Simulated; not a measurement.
# Band structures of MoSe₂ and MoTe₂

MoSe₂ and MoTe₂ in one structure type (P6₃/mmc), both computed with PBE and spin–orbit coupling. They differ in one element alone, Se and Te, which stand in one column of the periodic table. Each panel has its zero at its own valence-band top.

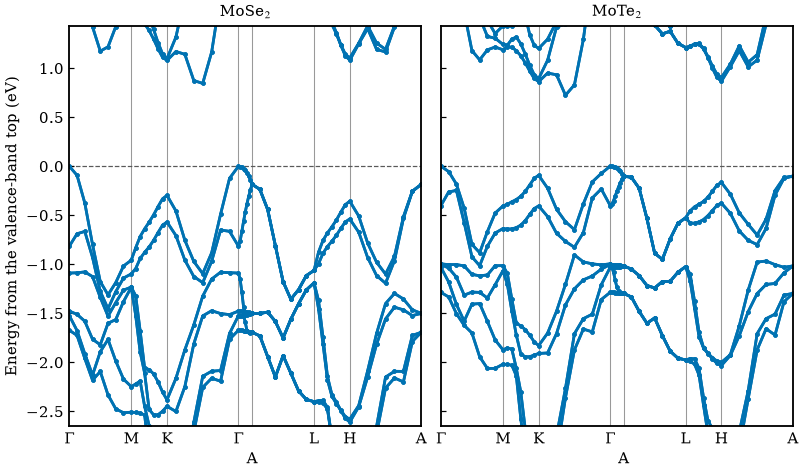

| compound | a (Å) | gap on the path (eV) | kind | valence top | conduction bottom |
| --- | --- | --- | --- | --- | --- |
| MoSe₂ | 3.29 | 0.84 | indirect | Γ | between K and Γ (about 50 % of the way from K) |
| MoTe₂ | 3.52 | 0.72 | indirect | Γ | between K and Γ (about 38 % of the way from K) |

From MoSe₂ to MoTe₂ the gap falls, from 0.84 to 0.72 eV. Both gaps are indirect on this path. Spin–orbit coupling is included.

Run times and hardware (PBE, spin-orbit, 6 atoms, k-mesh 9×9×2, cutoff 420 eV), all on 4 threads of Arm Neoverse V2, shared host:

| run | formula | dense mesh | wall time |
| --- | --- | --- | --- |
| SCF | MoSe2 | – | 20 s |
| SCF, dense-mesh levels and bands, from a saved state | MoSe2 | 18×18×4 | 2.8 min |
| SCF | Te2Mo | – | 28 s |
| SCF, dense-mesh levels and bands, from a saved state | Te2Mo | 18×18×4 | 4.4 min |
